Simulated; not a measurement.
## V_Ga in Al3GaN4 (Pm), charge −1

Aim: the structure, spin and electronic states of V_Ga in Al3GaN4 (Pm) with charge −1. The model is a cell of 96 host atoms with 1 Ga taken out.

Main program and level: unnamed code; plane-wave PAW DFT, PBEsol and r2SCAN; relaxation and single points of a defect supercell at fixed charge in a uniform background.

### 1. Starting point

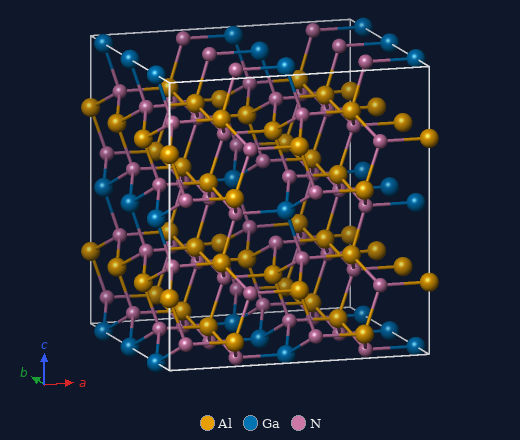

The cell as given, slightly off an axis (aluminium orange, gallium blue, nitrogen pink). Some periodic images of atoms are drawn too.

The cell holds 95 atoms: 36 Al, 11 Ga and 48 N. Cell: a = 10.087 Å, b = 9.390 Å, c = 10.836 Å, α = 90.0°, β = 90.0°, γ = 90.0°. It derives from Al3GaN4 (space group Pm). Nearest the centre at fractional (0.750, 0.667, 0.333): N71 at 1.93 Å, N86 at 1.93 Å, N87 at 1.94 Å, N84 at 1.96 Å, N37 at 3.09 Å, Al83 at 3.10 Å, Al66 at 3.10 Å, Al82 at 3.10 Å. The cell carries charge −1.

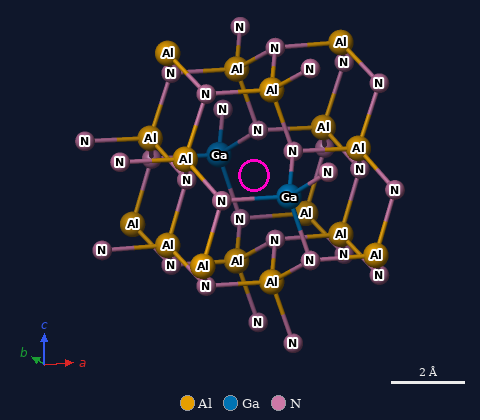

The atoms within 5 Å of the centre. A ring marks the centre wherever it is empty.

The host's dielectric constants go in as inputs: (4.99, 4.79, 4.80) for the electrons alone, (9.98, 8.63, 8.67) with the ions, from a response run on this crystal (DFPT, PBEsol) at that run's own cell.

The cell's shortest repeat is 9.4 Å.

The total moment is held at 2 μB.

### 2. Geometry, PBEsol

Random displacements of about 0.05 Å break the site symmetry at the start, so that the relaxation can reach a distorted minimum if there is one. Forces are taken at one point at (¼, ¼, ¼). The cell holds 1 electron more than the neutral one, with a uniform background that keeps it neutral on the whole. The moment is locked at 2 μB to get this spin state; other moments, where tried, are runs of their own.

File qm1_M2.relax/input.yaml:

```yaml
crystal:
  lattice:
    - [5.04346018, 0.0, 0.00012639]
    - [0.0, 3.13005226, 0.0]
    - [-0.00322408, 0.0, 5.41800952]
  atoms:
    - { symbol: Al, position: [0.50022857, 0.5, 0.16733093] }
    - { symbol: Al, position: [0.00091951, 0.5, 0.83480524] }
    - { symbol: Al, position: [0.00108727, 0.0, 0.33169215] }
    - { symbol: Ga, position: [0.49941951, 0.0, 0.66620202] }
    - { symbol: "N", position: [0.11117457, 0.0, 0.66632662] }
    - { symbol: "N", position: [0.12245535, 0.5, 0.16715505] }
    - { symbol: "N", position: [0.6251239, 0.5, 0.84019356] }
    - { symbol: "N", position: [0.62319033, 0.0, 0.32629544] }
  supercell: [2, 3, 2]
  defects: [{ vacancy: 83 }]
total_charge: -1
basis:
  ecutwfc: 420
  xc_grid: 2
hamiltonian:
  xc: pbesol
kpoints:
  mp_grid: { grid: [1, 1, 1], shift: [0.25, 0.25, 0.25] }
magnetization:
  spin_polarized: true
  initial_magnetization: 2
  spin_locking: { lock_magnetization: hard }
scf:
  occupations: { method: fixed }
  max_iter: 100
output:
  forces: true
  charged_corrections: { epsilon: [4.99, 4.79, 4.8], static_epsilon: [9.98, 8.63, 8.67] }
relax:
  f_tol: 0.02
  max_steps: 80
  random_displacement: { amplitude: 0.05, seed: 974 }
checkpoint:
  write: "../qm1_M2.relax.run"
  compress: false
  write_wavefunctions: true
  write_every: 100000
```

Command:

```sh
dft run input.yaml --threads 4 --pin off --max-ram 14131MiB --backend cpu --events-out ev --progress --plain --runs-dir out
```

Numbers of over 12 decimals in the logs are rounded to 6 here.

Output:

```text
[... repeated set-up lines and file paths are left out, and long positions are rounded to six places ...]
Engine: dft, aarch64-unknown-linux-gnu
Pseudopotentials: kind: paw
Pseudopotential: Al, paw, valence charge 3, recommended cutoff 420 eV (normal), Al.paw
Pseudopotential: Ga, paw, valence charge 13, recommended cutoff 420 eV (normal), Ga.paw
Pseudopotential: N, paw, valence charge 5, recommended cutoff 420 eV (normal), N.paw
Functional definition: PBEsol
  exchange = pbesol_x
  correlation = pbesol_c
Crystal: 95 atoms, lattice volume = 1026.364 Å³
Basis set: ecut = 420 eV, 20007 PW (Γ), exchange–correlation on 144×128×150 points (8 copies of the dense FFT grid, shifted against one another)
Bands: 342, of which v1, the nominal top of the filled ones, is band 246 counted from 1 (245 counted from 0)
Symmetry: 1 space group operations
k-points: 1
Non-local potential: Al, projectors of the file, l = 0: 2, l = 1: 2, l = 2: 1
Non-local potential: Ga, projectors of the file, l = 0: 2, l = 1: 2, l = 2: 3, l = 3: 1
Non-local potential: N, projectors of the file, l = 0: 2, l = 1: 2, l = 2: 1
PAW form: soft (Blöchl's): semilocal exchange-correlation on the pseudo side does not see the compensation charge
PAW frozen core: Al, regenerated for the run's functional, and the local potential with it (the file was generated under x = pbe(κ = 0.804, μ = 0.219515), c = pbe(β = 0.066725))
PAW frozen core: Ga, regenerated for the run's functional, and the local potential with it (the file was generated under x = pbe(κ = 0.804, μ = 0.219515), c = pbe(β = 0.066725))
PAW frozen core: N, regenerated for the run's functional, and the local potential with it (the file was generated under x = pbe(κ = 0.804, μ = 0.219515), c = pbe(β = 0.066725))
PAW one-centre angular grid: Al, 110 points (default); XC on 64 Gauss nodes
PAW one-centre angular grid: Ga, 590 points (default); XC on 64 Gauss nodes
PAW one-centre angular grid: N, 110 points (default); XC on 64 Gauss nodes
Initial density: superposition of atomic densities (chi_scale 0.1, normalization cell, long waves kept (reshape's long-wave potential 0.38 eV rms))
Starting moments: Σ|m| = 2 μB on 95 of 95 sites
Initial wavefunctions: pseudopotential atomic-orbital guess
Functional: x = pbesol(κ = 0.804, μ = 0.123457), c = pbesol(β = 0.046)
SCF iter   1: F=—  HF=-78375.952388 eV  |F-HF|=—  |Δ(HF+E_count)|=         —  Δρ=6.08e-2 (↑5.94e-2 ↓6.08e-2)  dr2=1.64e2  dr2_m=7.25e-1  M=2.000 μB ∫|m|=2.052 μB  β_m=0.30  ethr=3.10e-3  ⟨swp⟩=5.0  Hψ=2068  notcnv=0  defer=184
preconditioner: auto → Resta (q_TF=auto, 2.414 Å⁻¹)  ε∞=3.7  [insulator: Δε(μ)=0.153 eV  Ē_g=15.516 eV  n_scr=248 (ndim 8)  ℏωp=25.7 eV  f_vac=0.000  ε∞_Penn≈3.7]
spin=Collinear: Resta preconditioning applied to the charge; magnetization (m = ρ↑ − ρ↓) channel mixes plain (no charge-response kernel on spin).
SCF iter   2: F=—  HF=-78339.378718 eV  |F-HF|=—  |Δ(HF+E_count)|=    3.66e1  Δρ=3.36e-2 (↑3.14e-2 ↓3.36e-2)  dr2=4.47e1  dr2_m=5.02e-1  M=2.000 μB ∫|m|=2.054 μB  β_m=0.44  ethr=3.10e-3  ⟨swp⟩=2.5  Hψ=1200  notcnv=0  defer=187
SCF iter   3: F=—  HF=-78328.542478 eV  |F-HF|=—  |Δ(HF+E_count)|=    1.08e1  Δρ=2.29e-2 (↑1.43e-2 ↓2.29e-2)  dr2=1.51e1  dr2_m=4.66e-1  M=2.000 μB ∫|m|=2.134 μB  β_m=0.44  ethr=3.10e-3  ⟨swp⟩=3.5  Hψ=1011  notcnv=0  defer=186
SCF iter   4: F=—  HF=-78326.543733 eV  |F-HF|=—  |Δ(HF+E_count)|=    2.00e0  Δρ=1.07e-2 (↑8.84e-3 ↓1.07e-2)  dr2=2.74e0  dr2_m=8.38e-2  M=2.000 μB ∫|m|=2.103 μB  β_m=0.53  ethr=3.08e-3  ⟨swp⟩=2.5  Hψ=863  notcnv=0  defer=187
SCF iter   5: F=—  HF=-78326.522365 eV  |F-HF|=—  |Δ(HF+E_count)|=   2.14e-2  Δρ=1.33e-2 (↑3.94e-3 ↓1.33e-2)  dr2=4.23e0  dr2_m=2.86e-1  M=2.000 μB ∫|m|=2.186 μB  β_m=0.39  ethr=5.57e-4  ⟨swp⟩=2.5  Hψ=1022  notcnv=0  defer=188
SCF iter   6: F=—  HF=-78326.144111 eV  |F-HF|=—  |Δ(HF+E_count)|=   3.78e-1  Δρ=4.09e-3 (↑1.54e-3 ↓4.09e-3)  dr2=3.86e-1  dr2_m=3.01e-2  M=2.000 μB ∫|m|=2.152 μB  β_m=0.43  ethr=5.57e-4  ⟨swp⟩=2.5  Hψ=797  notcnv=0  defer=187
SCF iter   7: F=—  HF=-78326.150159 eV  |F-HF|=—  |Δ(HF+E_count)|=   6.05e-3  Δρ=4.23e-3 (↑1.14e-3 ↓4.23e-3)  dr2=3.12e-1  dr2_m=4.10e-2  M=2.000 μB ∫|m|=2.160 μB  β_m=0.40  ethr=7.84e-5  ⟨swp⟩=2.0  Hψ=725  notcnv=0  defer=188
SCF iter   8: F=—  HF=-78326.152832 eV  |F-HF|=—  |Δ(HF+E_count)|=   2.67e-3  Δρ=3.11e-3 (↑6.04e-4 ↓3.11e-3)  dr2=1.57e-1  dr2_m=2.37e-2  M=2.000 μB ∫|m|=2.166 μB  β_m=0.50  ethr=6.33e-5  ⟨swp⟩=2.0  Hψ=504  notcnv=0  defer=185
SCF iter   9: F=—  HF=-78326.153278 eV  |F-HF|=—  |Δ(HF+E_count)|=   4.46e-4  Δρ=9.38e-4 (↑1.91e-4 ↓9.38e-4)  dr2=1.67e-2  dr2_m=1.85e-3  M=2.000 μB ∫|m|=2.175 μB  β_m=0.47  ethr=3.19e-5  ⟨swp⟩=2.0  Hψ=658  notcnv=0  defer=187
SCF iter  10: F=—  HF=-78326.152733 eV  |F-HF|=—  |Δ(HF+E_count)|=   5.45e-4  Δρ=3.44e-4 (↑9.48e-5 ↓3.44e-4)  dr2=1.84e-3  dr2_m=3.33e-4  M=2.000 μB ∫|m|=2.176 μB  β_m=0.72  ethr=3.40e-6  ⟨swp⟩=2.0  Hψ=506  notcnv=0  defer=187
SCF iter  11: F=—  HF=-78326.152934 eV  |F-HF|=—  |Δ(HF+E_count)|=   2.01e-4  Δρ=8.69e-5 (↑4.49e-5 ↓8.69e-5)  dr2=1.65e-4  dr2_m=1.77e-5  M=2.000 μB ∫|m|=2.177 μB  β_m=0.65  ethr=3.74e-7  ⟨swp⟩=2.0  Hψ=755  notcnv=0  defer=185
SCF iter  12: F=—  HF=-78326.152920 eV  |F-HF|=—  |Δ(HF+E_count)|=   1.43e-5  Δρ=3.89e-5 (↑1.07e-5 ↓3.89e-5)  dr2=3.16e-5  dr2_m=3.50e-6  M=2.000 μB ∫|m|=2.177 μB  β_m=0.66  ethr=3.36e-8  ⟨swp⟩=2.0  Hψ=942  notcnv=0  defer=185
SCF iter  13: F=-78326.152919 eV  HF=-78326.152919 eV  |F-HF|=4.19e-7  |Δ(HF+E_count)|=   8.82e-7  Δρ=8.83e-6 (↑4.11e-6 ↓8.83e-6)  dr2=9.99e-7  dr2_m=2.02e-7  M=2.000 μB ∫|m|=2.177 μB  ethr=2.03e-9  ⟨swp⟩=3.0  Hψ=1599  notcnv=0
SCF 1 converged in 13 iterations: F = -78326.152919 eV  dr2 = 9.99e-7
  greatest PAW one-centre occupation: 0.996 electrons in one spin orbital (limit 2), on the Ga atom at site 67 (counted from 0), in its partial waves of l = 2
relax step   1: F+E_penalty+E_count = -78326.15291884 eV  Δ(F+E_penalty+E_count) = +0.000e0 eV  max|allowed force component| = 2.558e0 eV/Å  Δτ_max = 0.0000 Å  (13 SCF iters, dr2 threshold 1.00e-5 eV, accepted)
[... the SCF cycles and remarks between the steps are left out from here to the last step ...]
relax step   2: F+E_penalty+E_count = -78328.31246217 eV  Δ(F+E_penalty+E_count) = -2.160e0 eV  max|allowed force component| = 1.322e0 eV/Å  Δτ_max = 0.1039 Å  (10 SCF iters, dr2 threshold 1.00e-4 eV, accepted)
relax step   3: F+E_penalty+E_count = -78329.19603908 eV  Δ(F+E_penalty+E_count) = -8.836e-1 eV  max|allowed force component| = 2.349e-1 eV/Å  Δτ_max = 0.0907 Å  (10 SCF iters, dr2 threshold 1.00e-4 eV, accepted)
relax step   4: F+E_penalty+E_count = -78329.21358514 eV  Δ(F+E_penalty+E_count) = -1.755e-2 eV  max|allowed force component| = 6.393e-2 eV/Å  Δτ_max = 0.0195 Å  (11 SCF iters, dr2 threshold 3.45e-6 eV, accepted)
SCF iter   1: F=—  HF=-78329.215270 eV  |F-HF|=—  |Δ(HF+E_count)|=         —  Δρ=4.71e-4 (↑2.68e-4 ↓4.71e-4)  dr2=2.48e-3  dr2_m=6.36e-4  M=2.000 μB ∫|m|=2.171 μB  β_m=0.30  ethr=5.42e-6  ⟨swp⟩=5.0  Hψ=1507  notcnv=0  defer=188
SCF iter   2: F=—  HF=-78329.215304 eV  |F-HF|=—  |Δ(HF+E_count)|=   3.41e-5  Δρ=4.85e-4 (↑1.89e-4 ↓4.85e-4)  dr2=3.83e-3  dr2_m=5.96e-4  M=2.000 μB ∫|m|=2.171 μB  β_m=0.30  ethr=5.04e-7  ⟨swp⟩=2.0  Hψ=704  notcnv=0  defer=185
SCF iter   3: F=—  HF=-78329.215737 eV  |F-HF|=—  |Δ(HF+E_count)|=   4.33e-4  Δρ=9.59e-4 (↑1.47e-4 ↓9.59e-4)  dr2=1.91e-2  dr2_m=2.06e-3  M=2.000 μB ∫|m|=2.172 μB  β_m=0.08  ethr=5.04e-7  ⟨swp⟩=2.0  Hψ=719  notcnv=0  defer=184  recentre
SCF iter   4: F=—  HF=-78329.215271 eV  |F-HF|=—  |Δ(HF+E_count)|=   4.66e-4  Δρ=2.17e-4 (↑1.34e-4 ↓2.17e-4)  dr2=4.35e-4  dr2_m=1.56e-4  M=2.000 μB ∫|m|=2.171 μB  β_m=0.23  ethr=5.04e-7  ⟨swp⟩=2.0  Hψ=682  notcnv=0  defer=184
SCF iter   5: F=—  HF=-78329.215358 eV  |F-HF|=—  |Δ(HF+E_count)|=   8.66e-5  Δρ=8.01e-5 (↑2.94e-5 ↓8.01e-5)  dr2=1.49e-4  dr2_m=1.12e-5  M=2.000 μB ∫|m|=2.171 μB  β_m=0.20  ethr=8.84e-8  ⟨swp⟩=2.0  Hψ=929  notcnv=0  defer=184
SCF iter   6: F=—  HF=-78329.215350 eV  |F-HF|=—  |Δ(HF+E_count)|=   7.65e-6  Δρ=3.59e-5 (↑2.02e-5 ↓3.59e-5)  dr2=2.85e-5  dr2_m=1.57e-6  M=2.000 μB ∫|m|=2.171 μB  β_m=0.60  ethr=3.03e-8  ⟨swp⟩=2.0  Hψ=505  notcnv=0  defer=184
SCF iter   7: F=—  HF=-78329.215483 eV  |F-HF|=—  |Δ(HF+E_count)|=   1.33e-4  Δρ=3.49e-5 (↑1.18e-5 ↓3.49e-5)  dr2=2.75e-5  dr2_m=2.03e-6  M=2.000 μB ∫|m|=2.171 μB  β_m=0.55  ethr=5.79e-9  ⟨swp⟩=2.0  Hψ=927  notcnv=0  defer=184
SCF iter   8: F=—  HF=-78329.215481 eV  |F-HF|=—  |Δ(HF+E_count)|=   1.79e-6  Δρ=9.32e-6 (↑4.08e-6 ↓9.32e-6)  dr2=2.02e-6  dr2_m=1.74e-7  M=2.000 μB ∫|m|=2.171 μB  β_m=0.54  ethr=5.58e-9  ⟨swp⟩=2.0  Hψ=859  notcnv=0  defer=184
iter 9 did not close the SCF: its close was put off for a magnetic moment that had not settled (scf_convergence_deferred on its scf_iter line)
SCF iter   9: F=-78329.215481 eV  HF=-78329.215481 eV  |F-HF|=2.63e-9  |Δ(HF+E_count)|=   1.31e-7  Δρ=1.83e-6 (↑1.59e-6 ↓1.83e-6)  dr2=7.49e-8  dr2_m=9.41e-9  M=2.000 μB ∫|m|=2.171 μB  β_m=0.75  ethr=2.03e-11  ⟨swp⟩=2.5  Hψ=2139  notcnv=0
SCF iter  10: F=-78329.215481 eV  HF=-78329.215481 eV  |F-HF|=1.89e-8  |Δ(HF+E_count)|=   2.04e-8  Δρ=9.84e-7 (↑6.73e-7 ↓9.84e-7)  dr2=2.88e-8  dr2_m=1.48e-9  M=2.000 μB ∫|m|=2.171 μB  ethr=1.52e-11  ⟨swp⟩=1.0  Hψ=1662  notcnv=0
SCF 5 converged in 10 iterations: F = -78329.215481 eV  dr2 = 2.88e-8
relax step   5: F+E_penalty+E_count = -78329.21548084 eV  Δ(F+E_penalty+E_count) = -1.896e-3 eV  max|allowed force component| = 1.078e-2 eV/Å  Δτ_max = 0.0140 Å  (10 SCF iters, accepted)
NSCF: frozen V_eff on 1 k-points
the band table was solved once a step of the walk had ended and its energy, with any forces and stress, was formed, with the checks that follow a solve (3277 applications of the Hamiltonian). They found nothing against the state; [...]
SCF converged after 10 iterations
Stability checked in part: among states of this total moment the steps that led to this state did not find it unstable. No probe was made; neither looks for a lower state of another moment (fixed_total_moment; see scf.lower_state_search)
Magnetization: 2.0000 μB (247.0000 up, 245.0000 down)
Absolute magnetization: 2.1756 μB (∫|ρ↑−ρ↓|, with the PAW one-centre terms)
Spin contamination: 0.0088 ħ² per cell (⟨S²⟩ above its minimum at these occupations)
Per-site moments (μB) at R_I (Å): [(2.1706097553008754e-5, 0.776256), (-0.000221799, 0.781484), (8.575273421919707e-5, 0.780912), [... 92 left out ...]
Free energy (F): -78329.215481 eV
Harris-Foulkes:  -78329.215481 eV  (|F-HF|=1.89e-8)
Internal energy: -78329.215481 eV  (E = F + TS)
E sigma→0 (E₀):  -78329.215481 eV
Fermi energy:    8.160557 (↑ 7.710735, ↓ 8.160557) eV
--- Per-component energies (eV) ---
  E_band       = 191.743600
  E_kinetic    = 8564.843324
  E_local      = -36651.595174  (includes V_loc(G=0)·N_el)
  E_nonlocal   = 7285.954366
  E_hartree    = 16041.688204
  E_xc         = -5094.062411
  E_vxc        = -5423.621978  (∫ρ·V_xc dr)
  E_paw        = -43757.962493  (= ΣΔE_a)
  E_vpaw       = -5667.217125  (= ΣTr[D̂ρ^β])
  E_aug_tail   = 0.003611  (compensation charges beyond the density's cutoff)
  E_ewald      = -24729.615413
  E_core_change = 11.530504  (= ΣΔE_core)
  E_smearing   = -0.000000  (= −TS)
  E_closure    = -0.000000  (closes the sum)
  E_deformation_potential = -17.096136  (in the stress; not in F)
  Σ components = -78329.215481   (vs F -78329.215481, Δ=0.00e0)
--- Forces (eV/Å), atoms counted from 1 ---
  atom   1  Al     0.00224310     0.00101875    -0.00078932
  atom   2  Al    -0.00257580     0.00060395     0.00052328
  [... 15 atoms left out ...]
  atom  18  Al     0.00696477     0.00381673    -0.00167685
  [... 15 atoms left out ...]
  atom  34  Al     0.00423804    -0.00336745    -0.00206622
  [... 2 atoms left out ...]
  atom  37  N      0.00011089     0.00164078     0.00357953
  [... 28 atoms left out ...]
  atom  66  Al    -0.00380245    -0.00169319     0.00063346
  [... 4 atoms left out ...]
  atom  71  N      0.00325996     0.00173560    -0.00099172
  [... 10 atoms left out ...]
  atom  82  Al    -0.00246896     0.00121640     0.00121874
  atom  83  Al    -0.00544973    -0.00025903    -0.00568113
  atom  84  N      0.00290325     0.00307172     0.00113536
  [... 1 atom left out ...]
  atom  86  N      0.00013263    -0.00137417    -0.00227426
  atom  87  N     -0.00590963     0.00162592     0.00111073
  [... 8 atoms left out ...]
  max |Σ_I F_I| component: 6.14e-5 eV/Å
--- Charged-cell corrections in eV (Makov–Payne, q = -1.000 e, ε = [9.980, 8.630, 8.670]) ---
  F (periodic)     = -78329.215481  (uncorrected; the corrections below are reported, never added to it)
  E_corr1          = +0.221687  (monopole, q²α_M/2ε̄L, of the cell on which ε is isotropic)
  F Makov-Payne    = -78328.993794  (F + E_corr1; no measured alignment; for a localised charge, not one spread in a band: unchecked)
  no potential alignment in this run, which stands beside a crystal: run the host's input off dft write-host-input, and read the two finished runs by dft place-levels (neither reads a slab, a wire or a sheet, whose cell leaves a vacuum)
--- Band table (eV) ---
  k-point 0 ↑: bands = ["-7.7873", "-7.4572", "-7.3990", "-7.3427", [... 334 left out ...] "17.2104", "17.2346", "17.2809", "17.3186"]
  k-point 0 ↓: bands = ["-7.7742", "-7.4415", "-7.3827", "-7.3274", [... 334 left out ...] "17.2220", "17.2495", "17.2971", "17.3361"]
--- Relaxed structure (5 steps of the walk, 5 accepted, 0 SCFs on fresh bases) ---
  F+E_penalty+E_count = -78329.21548084 eV   max|allowed force component| = 1.078e-2 eV/Å
  atoms:
    - { symbol: Al, position: [0.249495, 0.166142, 0.083861] }
    - { symbol: Al, position: [-0.000559, 0.166150, 0.416640] }
    [... 15 atoms left out ...]
    - { symbol: Al, position: [-0.000469, 0.500541, 0.416931] }
    [... 15 atoms left out ...]
    - { symbol: Al, position: [-0.001113, 0.831678, 0.417024] }
    [... 2 atoms left out ...]
    - { symbol: N, position: [0.057739, 0.666172, 0.333292] }
    [... 28 atoms left out ...]
    - { symbol: Al, position: [0.503748, 0.499815, 0.417228] }
    [... 4 atoms left out ...]
    - { symbol: N, position: [0.817281, 0.485504, 0.427471] }
    [... 10 atoms left out ...]
    - { symbol: Al, position: [0.503804, 0.832911, 0.417316] }
    - { symbol: Al, position: [0.503444, 0.666247, 0.165413] }
    - { symbol: N, position: [0.540348, 0.666437, 0.332326] }
    [... 1 atom left out ...]
    - { symbol: N, position: [0.816730, 0.846142, 0.427390] }
    - { symbol: N, position: [0.815158, 0.665754, 0.148548] }
    [... 8 atoms left out ...]
```

Run time: 4.3 min. Hardware: 4 threads of Arm Neoverse V2, shared host; peak memory 3.7 GiB; 17 min of CPU time.

The steps of the relaxation:

```
step  energy less that of the first step (eV)  largest force component (eV/Å)
   1                                   0.0000                          2.5576
   2                                  -2.1595                          1.3218
   3                                  -3.0431                          0.2349
   4                                  -3.0607                          0.0639
   5                                  -3.0626                          0.0108
```

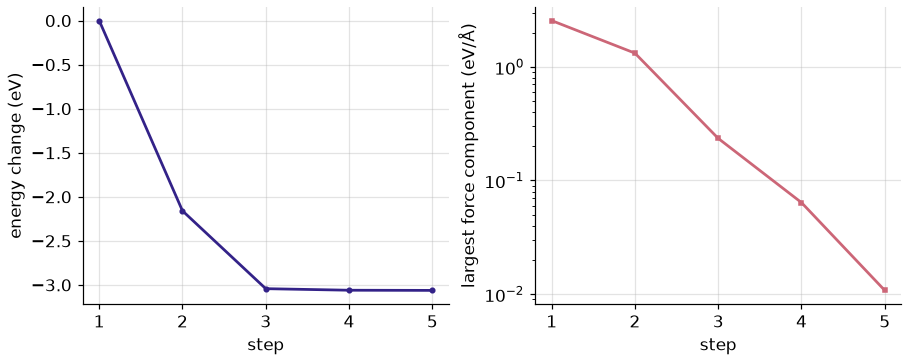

Energy and largest force along the relaxation.

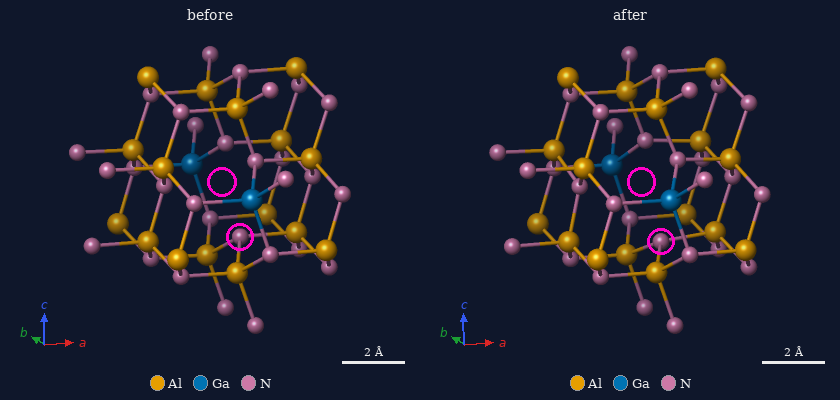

Before and after: the atoms that start within 5 Å of the centre. N87, which moves most, is ringed if it is among them. A ring with no atom in it marks the empty centre.

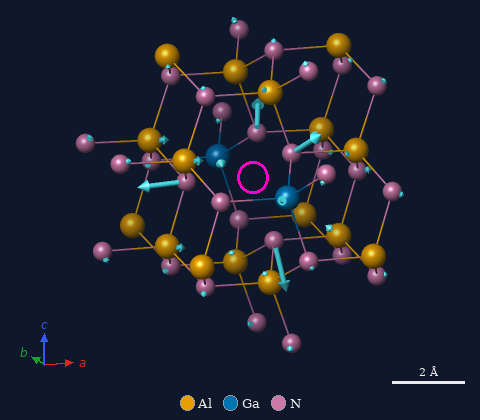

Displacements in the relaxation from the typed sites near the centre, exaggerated, the mean shift taken out; the longest in the cell stands for 0.16 Å. A ring marks the centre wherever it is empty.

The atoms that moved most (Å, from the sites as typed, ahead of the random displacement, the mean shift of all atoms taken out):

```
atom      dx      dy      dz  length
 N87   0.038  -0.005  -0.159   0.163
 N71   0.049  -0.132   0.080   0.162
 N86   0.044   0.124   0.079   0.153
 N84  -0.152   0.002  -0.009   0.152
Ga52  -0.004  -0.040  -0.012   0.042
Ga68  -0.003   0.034  -0.013   0.037
Al82   0.036   0.000  -0.001   0.036
Al66   0.035   0.002  -0.002   0.035
```

The largest force component ends at 0.0108 eV/Å, within the tolerance of 0.02 eV/Å. The energy fell by 3.06 eV, counted from the randomly displaced start.

The atoms nearest to the centre after the run:

```
atom  distance (Å)
 N86         2.083
 N71         2.098
 N87         2.106
 N84         2.112
Al82         3.070
Al66         3.073
Al83         3.077
Al35         3.083
Ga52         3.087
Al34         3.089
Al18         3.099
Ga68         3.100
 N37         3.107
Al81         3.108
Al65         3.115
Al73         3.131
```

(Part 1 of 2 ends here.)

[Logs are printed without paths, hosts, clocks, repeated set-up lines and the standing remarks that a program may print on its own settings, such as how far it seeks lower states.]

[Hosts, paths, dates, database ids (printed as entryN), source tags and the programs' standing remarks are cut or masked in the printed files.]

[A defect's name tells the site on which it was built; relaxed atoms can leave that site.]

[For some hosts the program warned that the k-mesh of the response run may be too coarse for force constants and the static dielectric constant; such warnings are not shown here.]
